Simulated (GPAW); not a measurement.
# The Zr L₃ edge of ZrO₂

ZrO₂ in the cubic space group Fm3̄m; a = 5.070 Å. The nearest neighbours of the Zr atom in question are eight O at 2.20 Å. GPAW gave the spectrum, with PBE and dipole transitions into the empty bands. One of the 18 atoms of the repeated cell carries a full core hole. Each line is drawn as a Gaussian of 1.57 eV full width that widens to 3.5 eV at 25 eV.

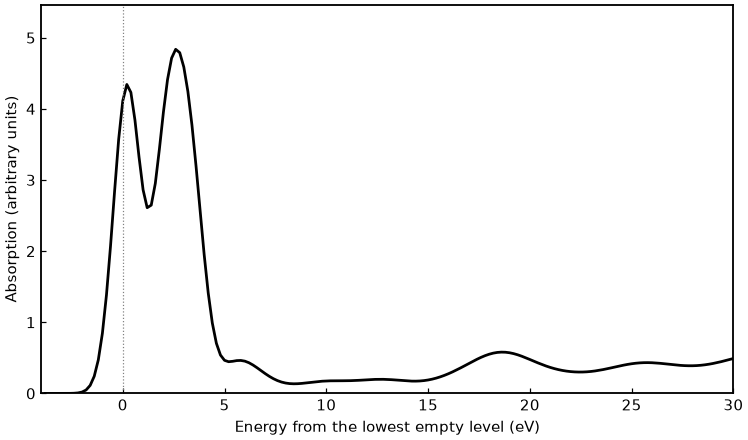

## Questions

1. At what energy does the absorption peak in the range shown?
2. Which states does this edge probe?
3. Where does the second highest maximum lie, and how high is it beside the highest?

## Answers

1. 2.6 eV above the lowest empty level.
2. From a 2p level the dipole rule allows empty d and s states of the Zr atom; the d states dominate as a rule.
3. At 0.2 eV, with 90 % of the height.

Only the L₃ part is shown: the L₂ edge isn't added. With holes 6.2 Å apart the shape may not be converged with the size of the cell. Pure ZrO₂ takes this form only at high temperature.

Values given without a source come from calculations.

What the underlying runs cost (GPAW, PBE, ZrO2, cutoff 500 eV), all on 4 MPI ranks of Intel Xeon Platinum 8488C (Sapphire Rapids), shared host:

| run | atoms | k-mesh | spectrum's k-mesh | empty bands | core hole | wall time |
| --- | --- | --- | --- | --- | --- | --- |
| SCF | 3 | 8×8×8 | – | – | – | 6.7 s |
| core-level spectrum | 18 | 3×4×4 | 4×5×5 | 149 | FCH | 4.6 min |
